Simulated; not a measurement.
# Nb_C in C (Fd-3m), charge +1, part 2 of 2

Aim: the structure, spin and electronic states of Nb_C in C (Fd-3m) with charge +1. The model is a cell of 128 host atoms with 1 C taken out and 1 Nb put in.

Plane-wave PAW DFT, PBEsol; relaxation and single points of a defect supercell at fixed charge in a uniform background.

So far: Set-up; Geometry, PBEsol.

## 2. Geometry, PBEsol (continued)

Level of this step: plane-wave PAW DFT, PBEsol; relaxation of all atoms of a defect supercell at fixed charge in a uniform background; PAW set soft_1.

Step by step (22 of 23):

```tsv
step	energy less that of the first step (eV)	largest force component (eV/Å)
1	0.0000	19.2146
2	-18.9574	8.1385
3	-24.3593	0.6611
4	-23.8569	1.7521
5	-24.4530	0.4189
6	-24.4673	0.4126
7	-24.4827	0.2701
8	-24.4976	0.1578
9	-24.5039	0.2286
10	-24.5022	0.4787
11	-24.5063	0.0766
13	-24.5069	0.0294
14	-24.5070	0.0244
15	-24.5072	0.0312
16	-24.5071	0.0570
17	-24.5075	0.0302
18	-24.5033	0.2544
19	-24.5077	0.0210
20	-24.5076	0.0525
21	-24.5080	0.0330
22	-24.5079	0.0470
23	-24.5081	0.0119
```

Relaxation steps 4, 10, 16, 18, 20, 22 were tried and not accepted.

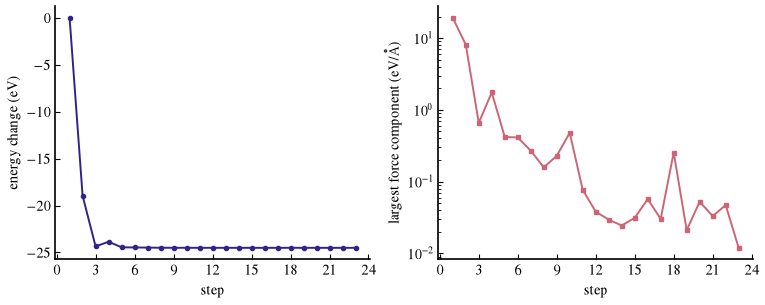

Energy and largest force along the relaxation.

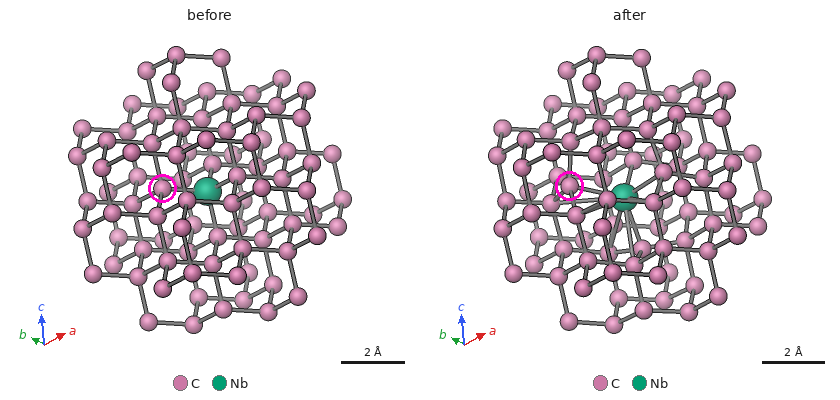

Before and after: the atoms that start within 5 Å of the centre. C54, which moves most, is ringed if it is among them.

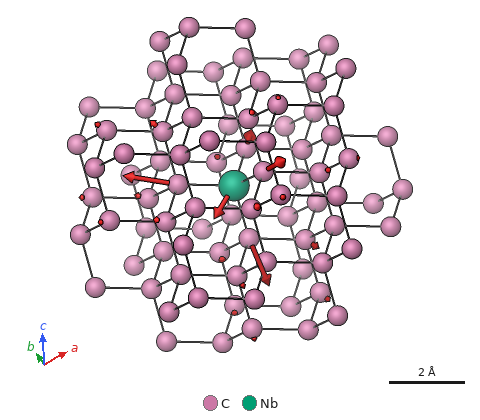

Displacements in the relaxation from the typed sites near the centre, exaggerated, the mean shift taken out; the longest in the cell stands for 0.45 Å.

The atoms that moved most (Å, from the sites as typed, ahead of the random displacement, the mean shift of all atoms taken out):

```tsv
atom	dx	dy	dz	length
C54	0.303	-0.213	-0.254	0.449
C84	-0.253	-0.210	0.301	0.446
C78	-0.168	0.197	-0.166	0.308
Nb85	-0.084	-0.245	-0.087	0.273
C86	0.114	0.111	0.114	0.196
C55	0.069	0.006	-0.058	0.090
C115	-0.058	0.006	0.069	0.090
C77	-0.046	0.039	-0.045	0.075
```

The largest force component ends at 0.0119 eV/Å, within the tolerance of 0.02 eV/Å. The energy fell by 24.51 eV, counted from the randomly displaced start.

Neighbours of Nb85 at the end:

```tsv
atom	distance (Å)
C54	1.864
C84	1.865
C78	1.911
C86	1.979
C53	2.337
C83	2.339
C77	2.472
C61	2.475
C91	2.476
```

## 3. Single point

The relaxed structure is kept and the sampling changed to a 2×2×2 shifted mesh. This run also reports how far each state near the gap is spread, and the spin density at the nuclei.

The sampling is now a 2×2×2 shifted mesh.

Contents of qp1_M2.point/input.yaml:

```yaml
crystal:
  checkpoint: "../qp1_M2.relax.run"
  host: checkpoint
total_charge: 1
basis:
  ecutwfc: 420
  xc_grid: 2
hamiltonian:
  xc: pbesol
  pseudopotentials: { kind: paw, paw: { folder: soft_1 }, xc_functional: pbe }
kpoints:
  mp_grid: { grid: [2, 2, 2], shift: [0.5, 0.5, 0.5] }
magnetization:
  spin_polarized: true
  initial_magnetization: 2
  spin_locking: { lock_magnetization: hard }
scf:
  occupations: { method: fermi_dirac, width: 0.01 }
  max_iter: 60
output:
  forces: true
  eigenvalues: true
  charged_corrections:
    epsilon: 5.87
    static_epsilon: 5.87
    defect_position: [0.5, 0.5, 0.5]
  eigenstates: { localisation: true }
  populations: true
  efg: {}
checkpoint:
  read: "../qp1_M2.relax.run"
  write: "../qp1_M2.point.run"
  compress: false
  write_wavefunctions: false
  write_every: 100000
```

The run is started by

```sh
> dft run input.yaml --threads 4 --pin off --max-ram 15073MiB --backend cpu --events-out ev --progress --plain --runs-dir out
```

Numbers of over 12 decimals in the logs are rounded to 6 here.

Log:

```text
[...]
crystal.checkpoint: the structure is that of <dir>, a `relax` run, at its step 23: its result, under pbesol at a charge of 1 e; 128 atoms read, 0 with a starting moment; crystal.structure_sha256 for this input is
Nb: output.efg is read without spin–orbit coupling, which moves field gradients at and beside such atoms by some per cent and up to a factor of two; PAW files take it under magnetization.noncollinear and magnetization.spin_orbit
[...]
Crystal: 128 atoms, lattice volume = 718.100 Å³
Basis set: ecut = 420 eV, 14163 PW (Γ), exchange–correlation on 144×144×144 points (8 copies of the dense FFT grid, shifted against one another)
Bands: 389, of which v1, the nominal top of the filled ones, is band 260 counted from 1 (259 counted from 0)
Symmetry: 1 space group operations
[...]
k-points: 4 of 8 (time reversal used)
[...]
Stability of the state it starts from, as read at its close in the collinear treatment: not read negative (Ritz values of 1 − χ₀K, real part plus size of imaginary part, from 0.60 to 0.68, by its mixing steps under no symmetry); [...]
Starting moments: Σ|m| = 2 μB on 128 of 128 sites; this step starts from the density that it was given
[...]
iter 1 solved again at ethr=1.03e-5 eV; its pass at ethr=3.10e-3 eV (dr2=5.37e-2 eV) is discarded
[...]
SCF iter   9: F=-35822.564793 eV  HF=-35822.564793 eV  |F-HF|=1.46e-11  |Δ(HF+E_count)|=  3.93e-10  Δρ=2.98e-7 (↑2.98e-7 ↓1.83e-7)  dr2=5.17e-10  dr2_m=2.32e-10  M=2.000 μB ∫|m|=2.023 μB  ethr=2.59e-12  ⟨swp⟩=3.0  Hψ=5289  notcnv=0
SCF 1 converged in 9 iterations: F = -35822.564793 eV  dr2 = 5.17e-10
[...]
SCF converged after 9 iterations
[...]
Magnetization: 2.0000 μB (261.0000 up, 259.0000 down)
Absolute magnetization: 2.0249 μB (∫|ρ↑−ρ↓|, with the PAW one-centre terms)
[...]
Per-site moments (μB) at R_I (Å): [(0.000263921, 0.633727), (0.00117665, 0.633548), (0.000377706, 0.632797), [... 125 left out ...]
Free energy (F): -35822.564793 eV
[...]
Internal energy: -35822.564739 eV  (E = F + TS)
E sigma→0 (E₀):  -35822.564766 eV
Entropy (-TS):   -0.000054 eV (-0.000 meV/atom)
Fermi energy:    14.848894 (↑ 15.776452, ↓ 13.960035) eV
[...]
--- Forces (eV/Å), atoms counted from 1 ---
  atom   1  C      0.03359744    -0.00792226     0.03211536
  atom   2  C     -0.03423370     0.01009380    -0.03325530
  [... 50 atoms left out ...]
  atom  53  C      0.07291708    -0.13139766    -0.03984578
  atom  54  C     -0.38063209     0.11426073     0.03774741
  [... 23 atoms left out ...]
  atom  78  C     -0.09077787    -0.09463401    -0.10767464
  atom  79  C      0.18128631     0.04803416     0.01411277
  [... 4 atoms left out ...]
  atom  84  C      0.03992792     0.10079190    -0.36977096
  atom  85  Nb     0.23377003    -0.15175261     0.24297910
  atom  86  C     -0.02644256     0.03741125    -0.02718464
  atom  87  C      0.02731338     0.01334835    -0.08834665
  [... 5 atoms left out ...]
  atom  93  C      0.02631150    -0.09013386     0.02770993
  [... 23 atoms left out ...]
  atom 117  C     -0.08608401     0.01169346     0.02862086
  [... 11 atoms left out ...]
  max |Σ_I F_I| component: 6.60e-6 eV/Å
--- PAW observables at the nuclei: V_zz in 10²¹ V/m², potentials from the cell's mean, atoms counted from 1 ---
  [... 104 lines on atoms farther from the defect left out ...]
  atom  53  C  V_zz =    +0.568719   η = 0.4710   by run symmetry: allowed
            electrostatic potential = -418.895784 V   contact ρ = 860.030508 e/Å³   contact ρ_s (e/Å³): all electrons +0.026457, valence +0.040012
  atom  54  C  V_zz =    -2.792717   η = 0.4394   by run symmetry: allowed
[...]
atom  78  C  V_zz =    -3.595688   η = 0.0945   by run symmetry: allowed
[...]
atom  79  C  V_zz =    -0.341679   η = 0.9972   by run symmetry: allowed
[...]
atom  84  C  V_zz =    -2.794814   η = 0.4365   by run symmetry: allowed
[...]
atom  85  Nb V_zz =   -11.973681   η = 0.8072   by run symmetry: allowed
[...]
atom  86  C  V_zz =    -3.459750   η = 0.0424   by run symmetry: allowed
[...]
atom  87  C  V_zz =    +0.178965   η = 0.9306   by run symmetry: allowed
[...]
atom  93  C  V_zz =    -0.554903   η = 0.6840   by run symmetry: allowed
[...]
atom 117  C  V_zz =    +0.172249   η = 0.9301   by run symmetry: allowed
[...]
--- Charged-cell corrections in eV (Makov–Payne, q = +1.000 e, ε = 5.870) ---
[...]
E_corr1          = +0.395605  (monopole, q²α_M/2εL)
[...]
--- Band table (eV; the first three rows and the last of 8) ---
[...]
[... further k-points left out ...]
--- Löwdin populations: 128 sites ---
  site symbol       q [e]    m [muB]
     0      C      3.9821     0.0003
     1      C      3.9817     0.0019
  [... 50 atoms left out ...]
    52      C      3.9848     0.0166
    53      C      4.0562     0.1329
  [... 23 atoms left out ...]
    77      C      4.1228     0.0377
    78      C      3.9788     0.0154
  [... 4 atoms left out ...]
    83      C      4.0568     0.1338
    84     Nb     12.2155     1.0507
    85      C      4.1691     0.0119
    86      C      3.9756     0.0091
  [... 5 atoms left out ...]
    92      C      3.9853     0.0293
  [... 23 atoms left out ...]
   116      C      3.9754     0.0088
  [... 11 atoms left out ...]
  spilling = 0.003299 (of n_electrons = 520.000000)
```

The job ended after 2.9 min (4 threads of Intel Xeon 6975P-C (Granite Rapids), shared host; peak memory 5.8 GiB).

Under PBEsol at a 2×2×2 shifted mesh the largest force component on this structure is 0.38 eV/Å, so it isn't at rest in these settings.

From eigenstates.tsv, first k-point; energies on the run's zero. The participation number counts the atoms that a state is spread over, of 128; bands count from 0.

```tsv
spin	band	energy (eV)	occupation	participation	largest share on	share
down	253	12.584	1.00	49.6	Nb85	0.08
down	254	12.996	1.00	68.0	Nb85	0.06
down	255	13.130	1.00	26.4	C78	0.15
down	256	13.435	1.00	62.0	C54	0.06
down	257	13.541	1.00	15.0	C86	0.22
down	258	13.735	1.00	56.3	C78	0.08
down	259	14.027	0.00	18.5	Nb85	0.16
down	260	16.284	0.00	3.4	Nb85	0.53
down	261	16.642	0.00	3.5	Nb85	0.53
down	262	18.087	0.00	30.1	Nb85	0.13
down	263	18.192	0.00	64.3	Nb85	0.06
up	255	13.037	1.00	40.0	C78	0.12
up	256	13.262	1.00	27.4	Nb85	0.12
up	257	13.406	1.00	16.9	C86	0.20
up	258	13.672	1.00	94.8	Nb85	0.04
up	259	13.802	1.00	52.8	Nb85	0.09
up	260	15.641	1.00	3.1	Nb85	0.56
up	261	15.875	0.00	3.3	Nb85	0.54
up	262	17.898	0.00	19.8	Nb85	0.17
up	263	18.080	0.00	48.7	Nb85	0.08
up	264	18.245	0.00	66.6	Nb85	0.07
up	265	18.360	0.00	109.0	C77	0.02
```

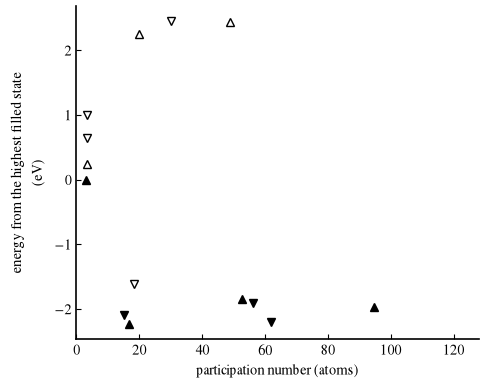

States next to the filling edge at the first k-point: energy against spread. Filled marks are occupied, open marks empty; triangles up and down are the spins.

Under PBEsol at the first k-point of a 2×2×2 shifted mesh, the highest filled state is spin up, spread over 3 of 128 atoms, and the lowest empty one, 1.61 eV below it, is spin down, spread over 18 of 128 atoms.

Löwdin populations of the atoms near the centre, and their excess over far atoms of the same element, which can also hold differences between inequivalent host sites (the log counts sites from 0):

```tsv
atom	distance from the centre (Å)	electrons	excess
Nb85	0.27	12.215	-
C86	1.74	4.169	0.187
C78	1.85	4.123	0.141
C54	1.98	4.056	0.074
C84	1.98	4.057	0.075
C87	2.54	3.976	-0.006
C117	2.54	3.975	-0.007
C93	2.55	3.985	0.003
```

The largest moments in the atoms' spheres: Nb85 0.42, C84 0.07, C54 0.07, C77 0.02, C78 0.02, C90 0.02 μB.

Contact couplings A = (2/3) μ0 ge μB gN μN ρs / (2S h), for each element's most abundant magnetic isotope:

```tsv
atom	isotope	distance from the centre (Å)	contact spin density (e/Å³)	A (MHz)
Nb85	93Nb	0.27	1.88	153.2
C77	13C	2.58	0.391	32.6
C93	13C	2.55	0.343	28.6
C115	13C	2.61	0.117	9.7
C55	13C	2.60	0.115	9.6
C70	13C	3.92	0.115	9.6
C109	13C	2.57	0.111	9.2
C52	13C	2.94	0.110	9.2
C79	13C	2.56	0.110	9.1
C46	13C	2.95	0.0904	7.5
```

From the caveats of place-levels on the PBEsol run of this state at a 2×2×2 shifted mesh, each cut to its opening words:

- charge +1 (2 μB): it parts from the run at its places by a charge that spreads by about 1.6 Å along one vector (1.4 Å or more is wide), by its potential at epsilon 5.87, taken [...]
- charge +1 (2 μB): its moments are held at its close (magnetization.spin_locking), by a field of 0.822 eV a Bohr magneton, and its energy and levels are of the state that this [...]

## 4. What came out

```json
{
  "charge": "+1",
  "total moment": "2.00 μB, locked in the input",
  "energy over the lowest state of this charge, uncorrected": "2.38 eV",
  "energy gained in the first finished relaxation of this state as set up": "24.51 eV, from the randomly displaced start",
  "largest displacement from the ideal sites": "0.45 Å",
  "neighbours of Nb85": "C 1.86, C 1.86, C 1.91, C 1.98, C 2.34, C 2.34 Å",
  "correction by place-levels, image charge and alignment (PBEsol)": "0.71 eV",
  "move of Nb85 off its site": "0.27 Å",
  "highest filled state at the first k-point": "spin up, spread over 3 of 128 atoms",
  "lowest empty state at the first k-point": "1.61 eV below it, spin down, spread over 18 of 128 atoms"
}
```

What this shows: At charge +1 the cell relaxes by 24.51 eV from its start (a figure that depends in part on that start) in its first finished relaxation; after the last one (PBEsol) atoms stand up to 0.45 Å from the ideal sites; at the first k-point the highest filled state is spread over 3 of 128 atoms and the lowest empty one lies 1.61 eV below it. place-levels (PBEsol) holds charge +1 at 0 μB (lowest) and 2 μB (2.36 eV over the lowest), and puts (+1/0) at 2.05 eV above the valence top, with a gap of 4.02 eV. Another run of this charge, with another spin or start, lies 2.38 eV lower under PBEsol at a 2×2×2 shifted mesh, so this is not the ground state. The energy fell by 24.508 eV from the randomly displaced start; against the sites as typed, C54 ends farthest off, by 0.45 Å, once the mean shift is taken out. What this leaves open: PBEsol makes the gap too small and tends to spread out bound carriers; force components of up to 0.38 eV/Å remain in a run at the final settings.

[Logs are printed without paths, hosts, clocks, repeated set-up lines and the standing remarks that a program may print on its own settings, such as how far it seeks lower states.]

[Hosts, paths, dates, database ids (printed as entryN), source tags and the programs' standing remarks are cut or masked in the printed files.]

[A defect's name tells the site on which it was built; relaxed atoms can leave that site.]

[For some hosts the program warned that the k-mesh of the response run may be too coarse for force constants and the static dielectric constant; such warnings are not shown here.]
